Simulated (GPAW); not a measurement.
# ZnCl2: G0W0 on several meshes in GPAW

Aim: the GW shift of ZnCl2 against the k mesh.

Calculated with GPAW 26.7.0; LDA and many-body steps on it, plane waves.

The database entry behind the starting cell has ideal inner coordinates that were not refined, so it need not match the best structure at ambient conditions.

**1. The starting structure**

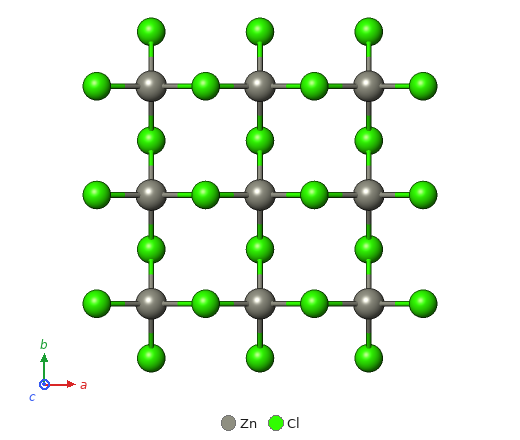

Start, viewed from above; zinc grey, chlorine green. 3×3×1 cells are drawn. Some periodic images of atoms are drawn too.

The cell holds 3 atoms: 1 Zn and 2 Cl. Cell: a = 3.700 Å, b = 3.700 Å, c = 13.700 Å, α = 90.0°, β = 90.0°, γ = 90.0°. It derives from ZnCl2. Vacuum lies along c.

Coordinates:

```
Zn Cl
1.0
     3.70000    0.00000    0.00000
     0.00000    3.70000    0.00000
     0.00000    0.00000   13.70000
Zn Cl
1 2
Direct
  0.50000 0.50000 0.50000
  0.00000 0.50000 0.59735
  0.50000 0.00000 0.40265
```

**2. Empty states on the mesh, 10×10×1 mesh, 314 bands**

This step: GPAW 26.7.0; DFT, LDA, plane waves, PAW.

The sums over transitions need many empty states on a uniform mesh; this step solves for them.

File run.py:

```python
import json
import numpy as np
from gpaw.mpi import world
from gpaw import GPAW

calc = GPAW('gs.gpw').fixed_density(kpts={'size': (10, 10, 1), 'gamma': True},
    nbands=366,
    convergence={'bands': 314},
    update_fermi_level=True,
    txt='nscf.txt')
calc.write('full.gpw', mode='all')
res = {}
kpts = calc.get_ibz_k_points()
res['kpts'] = kpts
res['eigenvalues'] = [calc.get_eigenvalues(kpt=k) for k in range(len(kpts))]
res['n_electrons'] = calc.get_number_of_electrons()

if world.rank == 0:
    with open('result.json', 'w') as f:
        json.dump(res, f, default=lambda x: x.tolist())
```

The run is started by

```bash
> mpirun -n 4 gpaw python run.py
```

Numbers of over 12 decimals in the logs are rounded to 6 here.

The program printed:

```text
Diagonalizing LCAO Hamiltonian
Converting LCAO to pw mode
convergence criteria:
- Maximum integral of absolute [eigenst]ate change: 4e-08 eV^2 / valence electron
maximum number of iterations: 100

SCF iterations
|iter     |     time |      energy | eigst |  dens |
|iter:   1|  |             | +4.87 |       |
|iter:   2|  |             | +3.64 |       |
|iter:   3|  |             | +2.54 |       |
[...]
|iter:  16|  |             | -6.81 |       |
|iter:  17|  |             | -7.15 |       |
|iter:  18|  |             | -7.42c|       |
SCF steps: 18
  __  _  _
 | _ |_)|_||  |
 |__||  | ||/\| - 26.7.0

Input parameters:
  mode=PW(ecut=600.0),
  convergence={'bands': 314},
  gpts=array([21, 21, 80]),
  kpts=MonkhorstPack(size=(10, 10, 1), gamma=True),
  maxiter=100,
  nbands=366,
  occupations=Occupations(name='fermi-dirac', width=0.001, fixmagmom=False),
  parallel={},
  xc=XC(name='LDA')
# Writing to full.gpw (mode='all')
  [... matrices ...]

timing:  # [seconds]
  Total: 0.241  # ━━━━━━━━━━━━━━━━━━━━━━━━━━━━━━━━━━━━━━━━━━━━━━━━━━━━━━━━━━━
```

It took 12 min on 4 MPI ranks of Arm Neoverse V1, shared host; peak memory 2 GiB; 46 min of CPU time.

This step gave:

```yaml
gap: 4.119 eV
k_of_the_valence_top: 0.1, 0, 0
k_of_the_conduction_bottom: 0, 0, 0
least_direct_gap: 4.120 eV
k_points_computed: 21
lowest_point_of_the_top_converged_band_above_the_valence_top: 81.0124 eV
```

On this mesh the gap is 4.119 eV.

**3. 10×10×1**

Now the one-shot GW correction: screening in the RPA, then the self-energy of the levels asked for.

This step: G0W0 on LDA, plane waves, PAW.

File run.py:

```python
import json
import numpy as np
from gpaw.mpi import world
from gpaw.response.g0w0 import G0W0

gw = G0W0('full.gpw',
    filename='gw',
    kpts=[0, 1],
    bands=(11, 15),
    ecut=48,
    nbands=141,
    truncation='2D',
    integrate_gamma='sphere',
    q0_correction=True,
    frequencies={'type': 'nonlinear', 'domega0': 0.15, 'omega2': 15.0},
    eta=0.1,
    nblocksmax=True)
gw.calculate()
res = {mode: {k: v for k, v in r.items() if k != 'sigma_eskwn'}
       for mode, r in gw.all_results.items()}

if world.rank == 0:
    with open('result.json', 'w') as f:
        json.dump(res, f, default=lambda x: x.tolist())
```

The run is started by

```bash
> mpirun -n 4 gpaw python run.py
```

The program printed:

```text
Using integrator: PointIntegrator
NonLinearFrequencyDescriptor(from 0.000 to 64.950 eV, 156 points)
Nonperiodic BCs:  [False False  True]
Using integrator: PointIntegrator
NonLinearFrequencyDescriptor(from 0.000 to 64.950 eV, 156 points)
Nonperiodic BCs:  [False False  True]
Applying analytical 2D correction to W:
    Evaluating Gamma point contribution to W on a 13x13x1 grid
  ___  _ _ _
 |   || | | |
 | | || | | |
 |__ ||_____|
 |___|

BZ k-points: Symmetries present (total): 8

  [... matrices ...]
100 k-points: 10 x 10 x 1 Monkhorst-Pack grid + [1/20,1/20,0.000000]
21 k-points in the irreducible part of the Brillouin zone
       k-points in crystal coordinates                weights
   0:     0.00000000    0.00000000    0.00000000          1/100
   1:     0.10000000    0.00000000    0.00000000          4/100
   2:     0.10000000    0.10000000    0.00000000          4/100
   3:     0.20000000    0.00000000    0.00000000          4/100
   4:     0.20000000    0.10000000    0.00000000          8/100
   5:     0.20000000    0.20000000    0.00000000          4/100
   6:     0.30000000    0.00000000    0.00000000          4/100
   7:     0.30000000    0.10000000    0.00000000          8/100
   8:     0.30000000    0.20000000    0.00000000          8/100
   9:     0.30000000    0.30000000    0.00000000          4/100
          ...
  20:     0.50000000    0.50000000    0.00000000          1/100

Distributing spins, k-points and bands (1 x 2 x 4) over 1 process
Number of blocks: 4

Quasi particle states:
k-points (IBZ indices): [0, 1]
Band range: (11, 15)
  [... matrices ...]
Computational parameters:
Plane wave cut-off: 48 eV
Number of bands: 141
Coulomb cutoff: 2D
Broadening: 0.1 eV

fxc modes: GW
Kernel: RPA
Using full-frequency real axis integration
Summing all q:

Calculating screened Coulomb potential
2D Coulomb truncation
NonLinearFrequencyDescriptor(from 0.000 to 64.950 eV, 156 points)
Removing empty qpoint cache files...

Calculating chi0 body with:
    Ground state adapter containing:
    Number of spins: 1
    Number of kpoints: 100
    Number of irreducible kpoints: 21
    Number of completely occupied states: 13
    Number of partially occupied states: 13
    Occupied states memory: 6.998291015625 M / cpu

    Linear response parametrization:
    q_c: [1.3877787807814457e-17, 1.3877787807814457e-17, 0.0]
    Number of frequency points: 156
    Planewave cutoff: 48.0
    Number of bands: 141
    Number of planewaves: 131
    Broadening (eta): 0.1
    comm.size: 4
    kncomm.size: 1
    blockcomm.size: 4

    Memory estimate of potentially large arrays:
        chi0_wGG: 10.212387 M / cpu
Integrating chi0 body.

Symmetries of q_c:
    Direct symmetries (Uq -> q): 8
    Indirect symmetries (TUq -> q): 8
In total 16 allowed symmetries.

  [... matrices ...]
21 groups of equivalent kpoints. 79.0% reduction.

Integral kind: spectral function
Integrating chi0 head and wings.

Symmetries of q_c:
    Direct symmetries (Uq -> q): 8
    Indirect symmetries (TUq -> q): 8
In total 16 allowed symmetries.

  [... matrices ...]
21 groups of equivalent kpoints. 79.0% reduction.

Integral kind: spectral function wings
1098.985654s |

Calculating chi0 body with:
    Ground state adapter containing:
    Number of spins: 1
    Number of kpoints: 100
    Number of irreducible kpoints: 21
    Number of completely occupied states: 13
    Number of partially occupied states: 13
[... the further q-points ...]

Results:
f:      Occupation numbers
eps:     KS-eigenvalues [eV]
vxc:     KS vxc [eV]
exx:     Exact exchange [eV]
sigma:   Self-energies [eV]
dsigma:  Self-energy derivatives
Z:       Renormalization factors
qp:      QP-energies [eV]

k-point 0 (0): (0.000, 0.000, 0.000)                GW
band       f     eps     vxc     exx   sigma  dsigma       Z      qp
                                                                   GW
  11   1.000  -4.823 -19.532 -24.039   2.489  -0.252   0.799  -6.434
  12   1.000  -4.823 -19.532 -24.039   2.489  -0.252   0.799  -6.434
  13   0.000  -0.703 -13.293  -8.584  -2.361  -0.177   0.850   1.292
  14   0.000   0.948 -10.699  -6.083  -2.523  -0.172   0.853   2.733

k-point 1 (1): (0.100, 0.000, 0.000)                GW
band       f     eps     vxc     exx   sigma  dsigma       Z      qp
                                                                   GW
  11   1.000  -4.969 -19.089 -23.635   2.491  -0.254   0.797  -6.608
  12   1.000  -4.822 -19.450 -23.954   2.491  -0.252   0.799  -6.430
  13   0.000  -0.492 -13.554  -8.767  -2.377  -0.182   0.846   1.547
  14   0.000   1.206 -10.852  -6.216  -2.533  -0.173   0.852   2.999
```

Elapsed: 9.1 min, on 4 MPI ranks; peak memory 3 GiB; 37 min of CPU time.

This step gave:

```yaml
g0w0_gap_on_the_points_computed: 7.723 eV
least_direct_g0w0_gap_on_the_computed_points: 7.727 eV
z_at_the_valence_top: 0.7986
z_at_the_conduction_bottom: 0.8499
starting_gap_on_the_mesh: 4.119 eV
k_of_the_valence_top: 0.1, 0, 0
k_of_the_conduction_bottom: 0, 0, 0
```

The gap on the mesh goes from 4.12 eV to 7.72 eV, a correction of +3.60 eV.

**4. Empty states on the mesh, 6×6×1 mesh, 151 bands**

This step: DFT, LDA, plane waves, PAW.

File run.py:

```python
import json
import numpy as np
from gpaw.mpi import world
from gpaw import GPAW

calc = GPAW('gs.gpw').fixed_density(kpts={'size': (6, 6, 1), 'gamma': True},
    nbands=176,
    convergence={'bands': 151},
    update_fermi_level=True,
    txt='nscf.txt')
calc.write('full.gpw', mode='all')
res = {}
kpts = calc.get_ibz_k_points()
res['kpts'] = kpts
res['eigenvalues'] = [calc.get_eigenvalues(kpt=k) for k in range(len(kpts))]
res['n_electrons'] = calc.get_number_of_electrons()

if world.rank == 0:
    with open('result.json', 'w') as f:
        json.dump(res, f, default=lambda x: x.tolist())
```

The run is started by

```bash
> mpirun -n 4 gpaw python run.py
```

The program printed:

```text
Diagonalizing LCAO Hamiltonian
Converting LCAO to pw mode
convergence criteria:
- Maximum integral of absolute [eigenst]ate change: 4e-08 eV^2 / valence electron
maximum number of iterations: 100

SCF iterations
|iter     |     time |      energy | eigst |  dens |
|iter:   1|  |             | +4.57 |       |
|iter:   2|  |             | +3.31 |       |
|iter:   3|  |             | +2.26 |       |
[...]
|iter:  14|  |             | -6.49 |       |
|iter:  15|  |             | -6.91 |       |
|iter:  16|  |             | -7.40c|       |
SCF steps: 16
  __  _  _
 | _ |_)|_||  |
 |__||  | ||/\| - 26.7.0

Input parameters:
  mode=PW(ecut=600.0),
  convergence={'bands': 151},
  gpts=array([21, 21, 80]),
  kpts=MonkhorstPack(size=(6, 6, 1), gamma=True),
  maxiter=100,
  nbands=176,
  occupations=Occupations(name='fermi-dirac', width=0.001, fixmagmom=False),
  parallel={},
  xc=XC(name='LDA')
# Writing to full.gpw (mode='all')
  [... matrices ...]

timing:  # [seconds]
  Total: 0.111  # ━━━━━━━━━━━━━━━━━━━━━━━━━━━━━━━━━━━━━━━━━━━━━━━━━━━━━━━━━━━
```

Run time: 96 s. Hardware: 4 MPI ranks; peak memory 1 GiB; 6.4 min of CPU time.

This step gave:

- gap: 4.119 eV
- k of the valence top: 0.1667, 0, 0
- k of the conduction bottom: 0, 0, 0
- least direct gap: 4.120 eV
- k points computed: 10
- lowest point of the top converged band, above the valence top: 48.79 eV

On this mesh the gap is 4.119 eV.

**5. 6×6×1**

This step: G0W0 on LDA, plane waves, PAW.

File run.py:

```python
import json
import numpy as np
from gpaw.mpi import world
from gpaw.response.g0w0 import G0W0

gw = G0W0('full.gpw',
    filename='gw',
    kpts=[0, 1],
    bands=(11, 15),
    ecut=48,
    nbands=141,
    truncation='2D',
    integrate_gamma='sphere',
    q0_correction=True,
    frequencies={'type': 'nonlinear', 'domega0': 0.15, 'omega2': 15.0},
    eta=0.1,
    nblocksmax=True)
gw.calculate()
res = {mode: {k: v for k, v in r.items() if k != 'sigma_eskwn'}
       for mode, r in gw.all_results.items()}

if world.rank == 0:
    with open('result.json', 'w') as f:
        json.dump(res, f, default=lambda x: x.tolist())
```

The run is started by

```bash
> mpirun -n 4 gpaw python run.py
```

The program printed:

```text
Using integrator: PointIntegrator
NonLinearFrequencyDescriptor(from 0.000 to 64.950 eV, 156 points)
Nonperiodic BCs:  [False False  True]
Using integrator: PointIntegrator
NonLinearFrequencyDescriptor(from 0.000 to 64.950 eV, 156 points)
Nonperiodic BCs:  [False False  True]
Applying analytical 2D correction to W:
    Evaluating Gamma point contribution to W on a 21x21x1 grid
  ___  _ _ _
 |   || | | |
 | | || | | |
 |__ ||_____|
 |___|

BZ k-points: Symmetries present (total): 8

  [... matrices ...]
36 k-points: 6 x 6 x 1 Monkhorst-Pack grid + [1/12,1/12,0.000000]
10 k-points in the irreducible part of the Brillouin zone
       k-points in crystal coordinates                weights
   0:     0.00000000    0.00000000    0.00000000          1/36
   1:     0.16666667    0.00000000    0.00000000          4/36
   2:     0.16666667    0.16666667    0.00000000          4/36
[...]
8:     0.50000000    0.33333333    0.00000000          4/36
   9:     0.50000000    0.50000000    0.00000000          1/36

Distributing spins, k-points and bands (1 x 2 x 4) over 1 process
Number of blocks: 4

Quasi particle states:
k-points (IBZ indices): [0, 1]
Band range: (11, 15)
  [... matrices ...]
Computational parameters:
Plane wave cut-off: 48 eV
Number of bands: 141
Coulomb cutoff: 2D
Broadening: 0.1 eV

fxc modes: GW
Kernel: RPA
Using full-frequency real axis integration
Summing all q:

Calculating screened Coulomb potential
2D Coulomb truncation
NonLinearFrequencyDescriptor(from 0.000 to 64.950 eV, 156 points)
Removing empty qpoint cache files...

Calculating chi0 body with:
    Ground state adapter containing:
    Number of spins: 1
    Number of kpoints: 36
    Number of irreducible kpoints: 10
    Number of completely occupied states: 13
[...]
q_c: [1.3877787807814457e-17, 1.3877787807814457e-17, 0.0]
    Number of frequency points: 156
    Planewave cutoff: 48.0
    Number of bands: 141
    Number of planewaves: 131
    Broadening (eta): 0.1
    comm.size: 4
    kncomm.size: 1
    blockcomm.size: 4

    Memory estimate of potentially large arrays:
        chi0_wGG: 10.212387 M / cpu
Integrating chi0 body.

Symmetries of q_c:
    Direct symmetries (Uq -> q): 8
    Indirect symmetries (TUq -> q): 8
In total 16 allowed symmetries.

  [... matrices ...]
10 groups of equivalent kpoints. 72.222222% reduction.

Integral kind: spectral function
Integrating chi0 head and wings.

Symmetries of q_c:
    Direct symmetries (Uq -> q): 8
    Indirect symmetries (TUq -> q): 8
In total 16 allowed symmetries.

  [... matrices ...]
10 groups of equivalent kpoints. 72.222222% reduction.

Integral kind: spectral function wings

Calculating chi0 body with:
    Ground state adapter containing:
    Number of spins: 1
    Number of kpoints: 36
    Number of irreducible kpoints: 10
    Number of completely occupied states: 13
    Number of partially occupied states: 13
[... the further q-points ...]

Results:
f:      Occupation numbers
eps:     KS-eigenvalues [eV]
vxc:     KS vxc [eV]
exx:     Exact exchange [eV]
sigma:   Self-energies [eV]
dsigma:  Self-energy derivatives
Z:       Renormalization factors
qp:      QP-energies [eV]

k-point 0 (0): (0.000, 0.000, 0.000)                GW
band       f     eps     vxc     exx   sigma  dsigma       Z      qp
                                                                   GW
  11   1.000  -4.823 -19.532 -24.042   2.483  -0.252   0.799  -6.441
  12   1.000  -4.823 -19.532 -24.042   2.483  -0.252   0.799  -6.441
  13   0.000  -0.703 -13.293  -8.579  -2.359  -0.179   0.848   1.294
[...]
k-point 1 (1): (0.167, 0.000, 0.000)                GW
band       f     eps     vxc     exx   sigma  dsigma       Z      qp
                                                                   GW
[...]
13   0.000  -0.226 -13.846  -8.916  -2.416  -0.190   0.841   1.887
  14   0.000   1.624 -10.870  -6.231  -2.538  -0.174   0.851   3.414
```

Wall time 98 s (4 MPI ranks); peak memory 1.8 GiB.

Numbers from this step:

| Item | Value |
| --- | --- |
| G0W0 gap on the points computed | 7.728 eV |
| least direct G0W0 gap on the computed points | 7.735 eV |
| Z at the valence top | 0.7997 |
| Z at the conduction bottom | 0.8481 |
| starting gap on the mesh | 4.119 eV |
| k of the valence top | 0.1667, 0, 0 |
| k of the conduction bottom | 0, 0, 0 |

Against G0W0 in GPAW (10×10×1 mesh, 141 bands, screening to 48 eV, full frequency, Hilbert transform), the gap moves by +0.005 eV.

**6. The runs together**

Times are wall times on 4 MPI ranks of Arm Neoverse V1, shared host, good to a factor of about two.

```csv
run,mesh,bands,screening cutoff (eV),DFT gap (eV),gap on the mesh (eV),direct (eV),time
10×10×1,10×10×1,141,48,4.119,7.723,7.727,9.1 min
6×6×1,6×6×1,141,48,4.119,7.728,7.735,98 s
```

**7. Summary of results**

```json
{"10×10×1": "7.723 eV", "6×6×1": "7.728 eV", "known limits": "not at the basis limit; d shell near the gap, gap tends to lie low"}
```

What this shows: 6×6×1: +0.005 eV against 10×10×1. Bands and cutoff are finite, so the gap is not at the basis limit. The miss can reach some tenths of an eV and take either sign; the mesh is an error of its own. These stock PAW sets were not made for GW. In the G0W0 runs levels were corrected at 2 k points alone, so a gap called «on the mesh» is the least over those, and an edge elsewhere would be missed. A d shell, filled or nearly so, lies near the gap. One-shot GW converges very slowly in bands there, not always from below, and on a semilocal start the gap tends to come out low; starts rich in exact exchange can overshoot instead.

[Paths, hosts, dates, memory and timing lines, banners, echoed tables and standing remarks are left out of the program output.]

[Logs are printed without paths, hosts, clocks, repeated set-up lines and the standing remarks that a program may print on its own settings, such as how far it seeks lower states.]

[Runs of the session that timed out or met a known fault of the program may be left out.]

[Hosts, paths, dates, database ids (printed as entryN), source tags and the programs' standing remarks are cut or masked in the printed files.]
